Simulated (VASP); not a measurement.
# MnNi3: magnetic orders, part 2 of 4

Aim: compare collinear orders of MnNi3. The start is a cell from a database of measured crystal structures.

VASP 6.6.1, plane waves and PAW; the level of theory is named at each step.

Still holding for the runs below: The magnetic state follows from one typed start and may not be the lowest. The k-mesh is coarse for a metal. A U on the itinerant d states of such a compound is hard to justify; it moves the bands at the Fermi level and favours large moments.

So far. Step 2 (Magnetic order, start order fm, signs ++++): The largest moment at the end is 3.82 μB, and the moments of the cell sum to 5.82 μB.

**3. Magnetic order, start order ferri 1, signs ++--**

This step: PBEsol, DFT+U (Mn d 2 eV, Ni d 5 eV), spin-polarised, from moments of both signs; plane waves and PAW (Ni, Mn) (VASP 6.6.1).

The input, INCAR:

```
SYSTEM = MnNi3
PREC = Accurate
ENCUT = 350
EDIFF = 1E-06
NELM = 150
ISMEAR = 0
SIGMA = 0.05
LREAL = .FALSE.
ALGO = Normal
GGA = PS
NBANDS = 32
ISPIN = 2
MAGMOM = 1 1 -1 -4
LDAU = .TRUE.
LDAUTYPE = 2
LDAUL = 2 2
LDAUU = 5 2
LDAUJ = 0 0
LDAUPRINT = 1
LASPH = .TRUE.
LMAXMIX = 4
LORBIT = 11
LWAVE = .FALSE.
LCHARG = .TRUE.
KPAR = 2
AMIX = 0.2
BMIX = 1E-04
AMIX_MAG = 0.8
BMIX_MAG = 1E-04
```

The input, POSCAR:

```
MnNi3
1.0
    3.5930000000      0.0000000000      0.0000000000
    0.0000000000      3.5930000000      0.0000000000
    0.0000000000      0.0000000000      3.5930000000
Ni Mn
3 1
Direct
    0.5000000000      0.5000000000      0.0000000000
    0.5000000000      0.0000000000      0.5000000000
    0.0000000000      0.5000000000      0.5000000000
    0.0000000000      0.0000000000      0.0000000000
```

The input, KPOINTS:

```
Automatic mesh
0
Gamma
6 6 6
0 0 0
```

The projector-augmented-wave data sets are Ni and Mn (PBE family, release 64).

The run is started by

```bash
$ mpirun -np 2 vasp_std
```

Log:

```text
[banner, memory and clock lines left out]
running    2 mpi-ranks, on    1 nodes
 distrk:  each k-point on    1 cores,    2 groups
 distr:  one band on    1 cores,    1 groups

 POSCAR found type information on POSCAR NiMn
 POSCAR found :  2 types and       4 ions
 [... a notice as in an earlier step ...]

 LDA part: xc-table for (Slater+PW92), standard interpolation
 POSCAR, INCAR and KPOINTS ok, starting setup
 FFT: planning ... GRIDC
 FFT: planning ... GRID_SOFT
 FFT: planning ... GRID
 WAVECAR not read
 entering main loop
       N       E                     dE             d eps       ncg     rms          rms(c)
DAV:   1     0.205013451268E+03    0.20501E+03   -0.12567E+04  5552   0.121E+03
DAV:   2    -0.574201198829E+01   -0.21076E+03   -0.19706E+03  5168   0.261E+02
DAV:   3    -0.204822032254E+02   -0.14740E+02   -0.14358E+02  5944   0.923E+01
DAV:   4    -0.206946528941E+02   -0.21245E+00   -0.21233E+00  5656   0.113E+01
DAV:   5    -0.207054798112E+02   -0.10827E-01   -0.10826E-01  7896   0.236E+00    0.191E+01
DAV:   6    -0.180264553360E+02    0.26790E+01   -0.13090E+01  6752   0.531E+01    0.183E+01
DAV:   7    -0.175041476279E+02    0.52231E+00   -0.53246E+00  7048   0.503E+01    0.960E+00
DAV:   8    -0.174095963705E+02    0.94551E-01   -0.11174E+00  7048   0.290E+01    0.776E+00
DAV:   9    -0.173850898200E+02    0.24507E-01   -0.30515E-01  6904   0.135E+01    0.601E+00
DAV:  10    -0.174945217066E+02   -0.10943E+00   -0.13830E-01  7392   0.779E+00    0.470E+00
DAV:  11    -0.175624215039E+02   -0.67900E-01   -0.81487E-02  7352   0.748E+00    0.318E+00
DAV:  12    -0.177081369347E+02   -0.14572E+00   -0.88071E-02  8272   0.706E+00    0.257E+00
DAV:  13    -0.177427339305E+02   -0.34597E-01   -0.27342E-02  6344   0.143E+00    0.281E+00
DAV:  14    -0.175926247436E+02    0.15011E+00   -0.17472E-01  6904   0.615E+00    0.202E+00
DAV:  15    -0.174754281071E+02    0.11720E+00   -0.20822E-01  7648   0.763E+00    0.183E+00
DAV:  16    -0.175020109865E+02   -0.26583E-01   -0.29535E-02  6016   0.175E+00    0.142E+00
DAV:  17    -0.175329260572E+02   -0.30915E-01   -0.25935E-02  7472   0.322E+00    0.758E-01
DAV:  18    -0.175393608133E+02   -0.64348E-02   -0.15748E-02  8336   0.175E+00    0.527E-01
DAV:  19    -0.175298432359E+02    0.95176E-02   -0.34073E-02  7904   0.283E+00    0.769E-01
DAV:  20    -0.175339280252E+02   -0.40848E-02   -0.47629E-03  6088   0.528E-01    0.743E-01
DAV:  21    -0.175387591052E+02   -0.48311E-02   -0.14874E-02  6880   0.227E+00    0.408E-01
DAV:  22    -0.175379547790E+02    0.80433E-03   -0.12282E-02  7616   0.185E+00    0.290E-01
DAV:  23    -0.175380865597E+02   -0.13178E-03   -0.23763E-03  7056   0.102E+00    0.234E-01
DAV:  24    -0.175390114533E+02   -0.92489E-03   -0.14440E-03  7128   0.569E-01    0.117E-01
DAV:  25    -0.175386689959E+02    0.34246E-03   -0.64667E-04  7504   0.535E-01    0.148E-01
DAV:  26    -0.175387943940E+02   -0.12540E-03   -0.19820E-04  7976   0.303E-01    0.151E-01
DAV:  27    -0.175388064165E+02   -0.12023E-04   -0.16330E-04  7592   0.198E-01    0.840E-02
DAV:  28    -0.175388302265E+02   -0.23810E-04   -0.36970E-05  7752   0.135E-01    0.775E-02
DAV:  29    -0.175388575594E+02   -0.27333E-04   -0.67390E-05  8024   0.165E-01    0.265E-02
DAV:  30    -0.175388623720E+02   -0.48126E-05   -0.38412E-05  7632   0.166E-01    0.104E-02
DAV:  31    -0.175388668878E+02   -0.45158E-05   -0.24723E-05  8632   0.715E-02    0.494E-03
DAV:  32    -0.175388677398E+02   -0.85201E-06   -0.55577E-06  5496   0.238E-02
   1 F= -.17538868E+02 E0= -.17536276E+02  d E =-.518283E-02  mag=    -3.9551
```

Run time: 80 s. Hardware: 2 MPI ranks of AMD EPYC 7R43, shared host; peak memory 0.3 GiB; 2.6 min of CPU time.

OUTCAR, selected parts (step 3):

```text
The static configuration has the point symmetry O_h .

 Found     40 irreducible k-points:

   k-points           NKPTS =     40   k-points in BZ     NKDIM =     40   number of bands    NBANDS=     32

   NELECT =      37.0000    total number of electrons

atom =   1  type =  1  l = 2

 onsite density matrix

spin component  1

  0.9002 -0.0000 -0.0000  0.0000 -0.0000
 -0.0000  0.9038  0.0000  0.0000 -0.0000
 -0.0000  0.0000  0.9254 -0.0000  0.0020
  0.0000  0.0000 -0.0000  0.7989  0.0000
 -0.0000 -0.0000  0.0020  0.0000  0.8717

spin component  2

  0.9086 -0.0000  0.0000 -0.0000 -0.0000
 -0.0000  0.5113 -0.0000 -0.0000  0.0000
  0.0000 -0.0000  0.9228  0.0000  0.0114
 -0.0000 -0.0000  0.0000  0.9160  0.0000
 -0.0000  0.0000  0.0114  0.0000  0.9136

 occupancies and eigenvectors

  o =  0.5113  v =  0.0000  0.0000  0.0000  0.0000  0.0000  0.0000  1.0000 -0.0000  0.0000 -0.0000      0.0000  0.0000  0.0000  0.0000  0.0000  0.0000  0.0000  0.0000  0.0000  0.0000
  o =  0.7989  v =  0.0000 -0.0000 -0.0000 -1.0000 -0.0000  0.0000  0.0000  0.0000  0.0000  0.0000      0.0000  0.0000  0.0000  0.0000  0.0000  0.0000  0.0000  0.0000  0.0000  0.0000
  o =  0.8716  v =  0.0000  0.0000 -0.0367 -0.0000  0.9993  0.0000  0.0000  0.0000  0.0000  0.0000      0.0000  0.0000  0.0000  0.0000  0.0000  0.0000  0.0000  0.0000  0.0000  0.0000
  o =  0.9002  v =  1.0000  0.0000  0.0000  0.0000  0.0000  0.0000  0.0000  0.0000  0.0000  0.0000      0.0000  0.0000  0.0000  0.0000  0.0000  0.0000  0.0000  0.0000  0.0000  0.0000
  o =  0.9038  v =  0.0000 -1.0000  0.0000  0.0000  0.0000  0.0000  0.0000  0.0000  0.0000  0.0000      0.0000  0.0000  0.0000  0.0000  0.0000  0.0000  0.0000  0.0000  0.0000  0.0000
  o =  0.9059  v =  0.0000  0.0000  0.0000  0.0000  0.0000  0.0000  0.0000 -0.5601 -0.0000  0.8284      0.0000  0.0000  0.0000  0.0000  0.0000  0.0000  0.0000  0.0000  0.0000  0.0000
  o =  0.9086  v =  0.0000  0.0000  0.0000  0.0000  0.0000  1.0000  0.0000  0.0000  0.0000  0.0000      0.0000  0.0000  0.0000  0.0000  0.0000  0.0000  0.0000  0.0000  0.0000  0.0000
  o =  0.9160  v =  0.0000  0.0000  0.0000  0.0000  0.0000  0.0000 -0.0000 -0.0000  1.0000  0.0000      0.0000  0.0000  0.0000  0.0000  0.0000  0.0000  0.0000  0.0000  0.0000  0.0000
  o =  0.9255  v =  0.0000 -0.0000 -0.9993  0.0000 -0.0367  0.0000  0.0000  0.0000  0.0000  0.0000      0.0000  0.0000  0.0000  0.0000  0.0000  0.0000  0.0000  0.0000  0.0000  0.0000
  o =  0.9305  v =  0.0000  0.0000  0.0000  0.0000  0.0000  0.0000 -0.0000  0.8284 -0.0000  0.5601      0.0000  0.0000  0.0000  0.0000  0.0000  0.0000  0.0000  0.0000  0.0000  0.0000

atom =   2  type =  1  l = 2

 onsite density matrix

spin component  1

  0.7989 -0.0000 -0.0000 -0.0000 -0.0000
 -0.0000  0.9038 -0.0000  0.0000 -0.0000
 -0.0000 -0.0000  0.8868  0.0000  0.0242
 -0.0000  0.0000  0.0000  0.9002  0.0000
 -0.0000 -0.0000  0.0242  0.0000  0.9102

spin component  2

  0.9160  0.0000 -0.0000  0.0000 -0.0000
  0.0000  0.5113 -0.0000 -0.0000 -0.0000
 -0.0000 -0.0000  0.9258  0.0000  0.0097
  0.0000 -0.0000  0.0000  0.9086 -0.0000
 -0.0000 -0.0000  0.0097 -0.0000  0.9106

 occupancies and eigenvectors

  o =  0.5113  v =  0.0000  0.0000  0.0000  0.0000  0.0000  0.0000 -1.0000 -0.0000 -0.0000 -0.0000      0.0000  0.0000  0.0000  0.0000  0.0000  0.0000  0.0000  0.0000  0.0000  0.0000
  o =  0.7989  v =  1.0000  0.0000  0.0000  0.0000  0.0000  0.0000  0.0000  0.0000  0.0000  0.0000      0.0000  0.0000  0.0000  0.0000  0.0000  0.0000  0.0000  0.0000  0.0000  0.0000
  o =  0.8716  v =  0.0000 -0.0000 -0.8471 -0.0000  0.5314  0.0000  0.0000  0.0000  0.0000  0.0000      0.0000  0.0000  0.0000  0.0000  0.0000  0.0000  0.0000  0.0000  0.0000  0.0000
  o =  0.9002  v =  0.0000  0.0000  0.0000  1.0000  0.0000  0.0000  0.0000  0.0000  0.0000  0.0000      0.0000  0.0000  0.0000  0.0000  0.0000  0.0000  0.0000  0.0000  0.0000  0.0000
  o =  0.9038  v =  0.0000 -1.0000 -0.0000  0.0000 -0.0000  0.0000  0.0000  0.0000  0.0000  0.0000      0.0000  0.0000  0.0000  0.0000  0.0000  0.0000  0.0000  0.0000  0.0000  0.0000
  o =  0.9059  v =  0.0000  0.0000  0.0000  0.0000  0.0000  0.0000  0.0000 -0.4374 -0.0000  0.8993      0.0000  0.0000  0.0000  0.0000  0.0000  0.0000  0.0000  0.0000  0.0000  0.0000
  o =  0.9086  v =  0.0000  0.0000  0.0000  0.0000  0.0000  0.0000  0.0000  0.0000 -1.0000 -0.0000      0.0000  0.0000  0.0000  0.0000  0.0000  0.0000  0.0000  0.0000  0.0000  0.0000
  o =  0.9160  v =  0.0000  0.0000  0.0000  0.0000  0.0000  1.0000  0.0000  0.0000  0.0000  0.0000      0.0000  0.0000  0.0000  0.0000  0.0000  0.0000  0.0000  0.0000  0.0000  0.0000
  o =  0.9255  v =  0.0000 -0.0000  0.5314 -0.0000  0.8471  0.0000  0.0000  0.0000  0.0000  0.0000      0.0000  0.0000  0.0000  0.0000  0.0000  0.0000  0.0000  0.0000  0.0000  0.0000
  o =  0.9305  v =  0.0000  0.0000  0.0000  0.0000  0.0000  0.0000 -0.0000  0.8993  0.0000  0.4374      0.0000  0.0000  0.0000  0.0000  0.0000  0.0000  0.0000  0.0000  0.0000  0.0000

atom =   3  type =  1  l = 2

 onsite density matrix

spin component  1

  0.6895 -0.0000 -0.0000  0.0000  0.0000
 -0.0000  0.8874  0.0000  0.0000 -0.0000
 -0.0000  0.0000  0.8484 -0.0000 -0.0392
  0.0000  0.0000 -0.0000  0.6895  0.0000
  0.0000 -0.0000 -0.0392  0.0000  0.8937

spin component  2

  0.9144  0.0000 -0.0000  0.0000 -0.0000
[...]
o =  0.9144  v =  0.0000  0.0000  0.0000  0.0000  0.0000  1.0000  0.0000  0.0000  0.0000  0.0000      0.0000  0.0000  0.0000  0.0000  0.0000  0.0000  0.0000  0.0000  0.0000  0.0000
  o =  0.9144  v =  0.0000  0.0000  0.0000  0.0000  0.0000  0.0000 -0.0000 -0.0000  1.0000  0.0000      0.0000  0.0000  0.0000  0.0000  0.0000  0.0000  0.0000  0.0000  0.0000  0.0000
  o =  0.9163  v =  0.0000 -0.0000 -0.5000 -0.0000  0.8660  0.0000  0.0000  0.0000  0.0000  0.0000      0.0000  0.0000  0.0000  0.0000  0.0000  0.0000  0.0000  0.0000  0.0000  0.0000
  o =  0.9248  v =  0.0000  0.0000  0.0000  0.0000  0.0000  0.0000  0.0000 -0.5000 -0.0000  0.8660      0.0000  0.0000  0.0000  0.0000  0.0000  0.0000  0.0000  0.0000  0.0000  0.0000
  o =  0.9362  v =  0.0000  0.0000  0.0000  0.0000  0.0000  0.0000 -0.0000 -0.8660 -0.0000 -0.5000      0.0000  0.0000  0.0000  0.0000  0.0000  0.0000  0.0000  0.0000  0.0000  0.0000

atom =   4  type =  2  l = 2

 onsite density matrix

spin component  1

  0.1239 -0.0000  0.0000 -0.0000 -0.0000
 -0.0000  0.1118  0.0000 -0.0000 -0.0000
  0.0000  0.0000  0.0891 -0.0000  0.0032
 -0.0000 -0.0000 -0.0000  0.1239  0.0000
 -0.0000 -0.0000  0.0032  0.0000  0.0853

spin component  2

  0.8660 -0.0000  0.0000 -0.0000  0.0000
 -0.0000  0.8658  0.0000 -0.0000 -0.0000
  0.0000  0.0000  0.8959  0.0000  0.0036
 -0.0000 -0.0000  0.0000  0.8660  0.0000
  0.0000 -0.0000  0.0036  0.0000  0.8917

 occupancies and eigenvectors

  o =  0.0835  v =  0.0000  0.0000 -0.5000  0.0000  0.8660  0.0000  0.0000  0.0000  0.0000  0.0000      0.0000  0.0000  0.0000  0.0000  0.0000  0.0000  0.0000  0.0000  0.0000  0.0000
  o =  0.0909  v =  0.0000 -0.0000  0.8660 -0.0000  0.5000  0.0000  0.0000  0.0000  0.0000  0.0000      0.0000  0.0000  0.0000  0.0000  0.0000  0.0000  0.0000  0.0000  0.0000  0.0000
  o =  0.1118  v =  0.0000  1.0000  0.0000 -0.0000 -0.0000  0.0000  0.0000  0.0000  0.0000  0.0000      0.0000  0.0000  0.0000  0.0000  0.0000  0.0000  0.0000  0.0000  0.0000  0.0000
  o =  0.1239  v =  1.0000  0.0000  0.0000  0.0000  0.0000  0.0000  0.0000  0.0000  0.0000  0.0000      0.0000  0.0000  0.0000  0.0000  0.0000  0.0000  0.0000  0.0000  0.0000  0.0000
  o =  0.1239  v =  0.0000 -0.0000 -0.0000 -1.0000 -0.0000  0.0000  0.0000  0.0000  0.0000  0.0000      0.0000  0.0000  0.0000  0.0000  0.0000  0.0000  0.0000  0.0000  0.0000  0.0000
  o =  0.8658  v =  0.0000  0.0000  0.0000  0.0000  0.0000  0.0000 -1.0000 -0.0000 -0.0000 -0.0000      0.0000  0.0000  0.0000  0.0000  0.0000  0.0000  0.0000  0.0000  0.0000  0.0000
  o =  0.8660  v =  0.0000  0.0000  0.0000  0.0000  0.0000  1.0000  0.0000  0.0000  0.0000  0.0000      0.0000  0.0000  0.0000  0.0000  0.0000  0.0000  0.0000  0.0000  0.0000  0.0000
  o =  0.8660  v =  0.0000  0.0000  0.0000  0.0000  0.0000  0.0000  0.0000 -0.0000 -1.0000  0.0000      0.0000  0.0000  0.0000  0.0000  0.0000  0.0000  0.0000  0.0000  0.0000  0.0000
  o =  0.8896  v =  0.0000  0.0000  0.0000  0.0000  0.0000  0.0000  0.0000  0.5000 -0.0000 -0.8660      0.0000  0.0000  0.0000  0.0000  0.0000  0.0000  0.0000  0.0000  0.0000  0.0000
  o =  0.8979  v =  0.0000  0.0000  0.0000  0.0000  0.0000  0.0000  0.0000 -0.8660  0.0000 -0.5000      0.0000  0.0000  0.0000  0.0000  0.0000  0.0000  0.0000  0.0000  0.0000  0.0000

 E-fermi :   7.4424

 spin component 1
 k-point     1 :       0.0000    0.0000    0.0000
  band No.  band energies     occupation
    ...
     10       5.6679      1.00000
     11       5.9152      1.00000
     12       6.0635      1.00000
     13       6.2801      1.00000
     14       7.0294      1.00000
     15       7.9573      0.00000
     16       7.9573      0.00000
     17       9.6784      0.00000
     18       9.8083      0.00000
     19      10.4342      0.00000
    ...

 k-point     2 :       0.1667    0.0000    0.0000
  band No.  band energies     occupation
    ...
     10       5.7211      1.00000
     11       5.9250      1.00000
     12       6.0641      1.00000
     13       6.1613      1.00000
     14       6.8779      1.00000
     15       7.4459      0.46067
     16       7.4459      0.46067
     17       8.5798      0.00000
     18       9.6944      0.00000
     19       9.6944      0.00000
    ...

 k-point     3 :       0.0000    0.1667    0.0000
  band No.  band energies     occupation
    ...
     10       5.6744      1.00000
     11       5.7410      1.00000
     12       5.8162      1.00000
     13       6.2585      1.00000
     14       6.9285      1.00000
     15       7.5317      0.00579
     16       7.9569      0.00000
     17       8.5677      0.00000
     18       9.6167      0.00000
     19       9.6269      0.00000
    ...

 k-point     4 :       0.3333    0.0000    0.0000
  band No.  band energies     occupation
    ...
     13       6.0649      1.00000
     14       6.4436      1.00000
     15       6.5834      1.00000
     16       6.5834      1.00000
     17       6.6106      1.00000
     18       9.2574      0.00000
     19       9.2574      0.00000
     20       9.5740      0.00000
     21      10.1076      0.00000
     22      10.4781      0.00000
    ...

  Total       -3.1906768     -4.0444596     -4.0444596      0.0000000      0.0000000      0.0000000
  in kB     -110.2101897   -139.7009744   -139.7009744      0.0000000      0.0000000      0.0000000
  external PRESSURE =    -129.8707129 kB  Pullay stress =       0.0000000 kB

  FREE ENERGIE OF THE ION-ELECTRON SYSTEM (eV)
  ---------------------------------------------------
  free  energy   TOTEN  =       -17.5388677398 eV

  energy  without entropy=      -17.5336849055  energy(sigma->0) =      -17.53627632

 total charge
# of ion       s       p       d       tot
------------------------------------------
    1        0.485   0.423   8.542   9.450
    2        0.485   0.423   8.542   9.450
    3        0.472   0.418   8.564   9.454
    4        0.365   0.334   4.898   5.597
--------------------------------------------------
tot          1.808   1.598  30.545  33.951

 magnetization (x)
# of ion       s       p       d       tot
------------------------------------------
    1        0.019   0.032   0.227   0.278
    2        0.019   0.032   0.227   0.278
    3        0.022   0.015  -0.577  -0.540
    4       -0.022  -0.032  -3.844  -3.898
--------------------------------------------------
tot          0.038   0.047  -3.967  -3.882

[... 7 parts as in an earlier step ...]

[... 10 further parts left out ...]
```

This step gave:

| Item | Value |
| --- | --- |
| electronic cycles | 32 |
| free energy (TOTEN) | -17.54 eV |
| energy at zero smearing | -17.54 eV |
| Fermi energy | 7.442 eV |
| moment of the cell, from the last line of the log | -3.96 μB |

Spin moment in the PAW sphere by atom:

```tsv
atom	spin moment in the PAW sphere (μB)
Ni1	0.28
Ni2	0.28
Ni3	-0.54
Mn4	-3.90
```

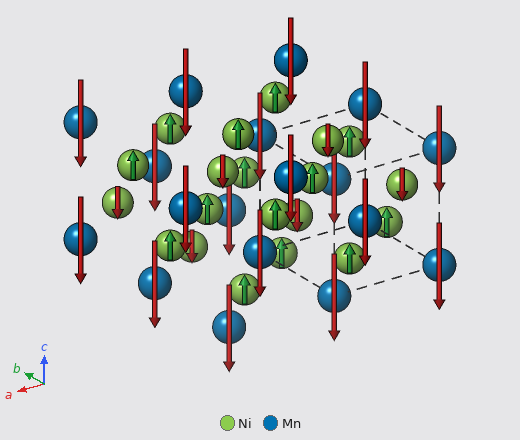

Spin moment in the PAW sphere as arrows, the longest 3.90 μB. Up and down stand for the sign. Arrows give size and sign along the axis of quantisation, drawn up and down the page. Each arrow also spans its atom, so small moments look longer than they are. The two directions have two colours. 2×2×1 cells are drawn. Some periodic images of atoms are drawn too.

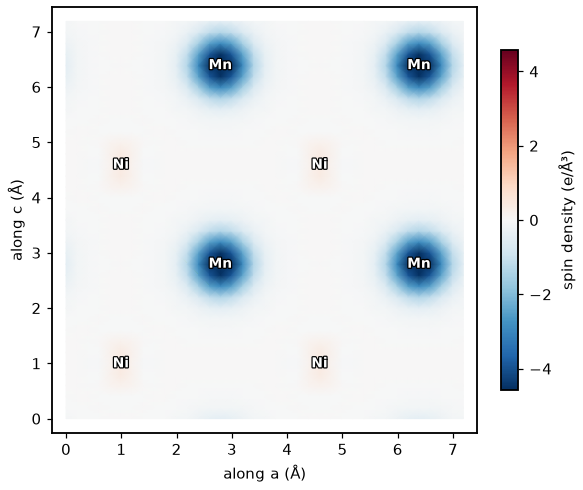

Spin density in the ac plane at fractional y = 0.000, with atoms of Ni and Mn within 0.2 Å of it. The map starts off the cell's origin, so that atoms lie inside it.

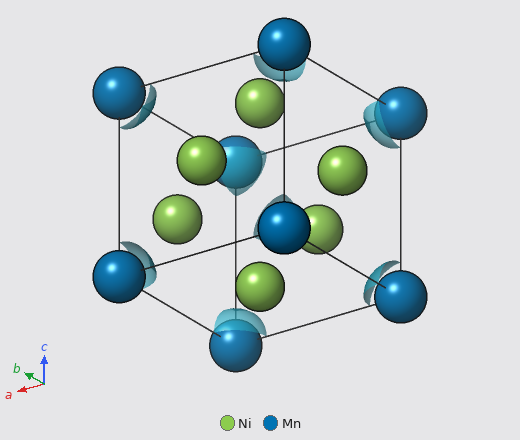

Surface of spin density = −0.95 e/Å³, which holds about 50 % of the integral of its size.

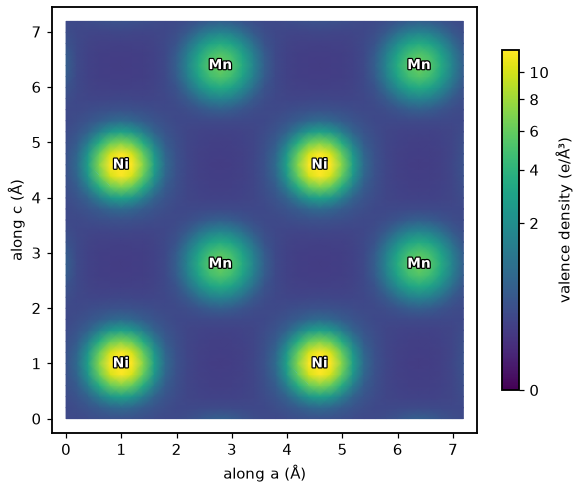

Valence density in the ac plane at fractional y = 0.000, with atoms of Ni and Mn within 0.2 Å of it. It is the smooth field of the valence electrons, not physical close to the nuclei. The map starts off the cell's origin, so that atoms lie inside it. The colour scale is stretched toward low values.

The largest moment at the end is 3.90 μB, and the moments of the cell sum to -3.96 μB.

(Continued in part 3 of 4.)

[Lines on the potential files, build, host, timing and source positions are cut from VASP's logs without a mark.]

[Logs are printed without paths, hosts, clocks, repeated set-up lines and the standing remarks that a program may print on its own settings, such as how far it seeks lower states.]

[Hosts, paths, dates, database ids (printed as entryN), source tags and the programs' standing remarks are cut or masked in the printed files.]

[Runs that stopped without an error message from VASP are left out.]

[In band tables of VASP the shares of atoms and orbitals are scaled to a sum of 1 inside the atoms' spheres.]
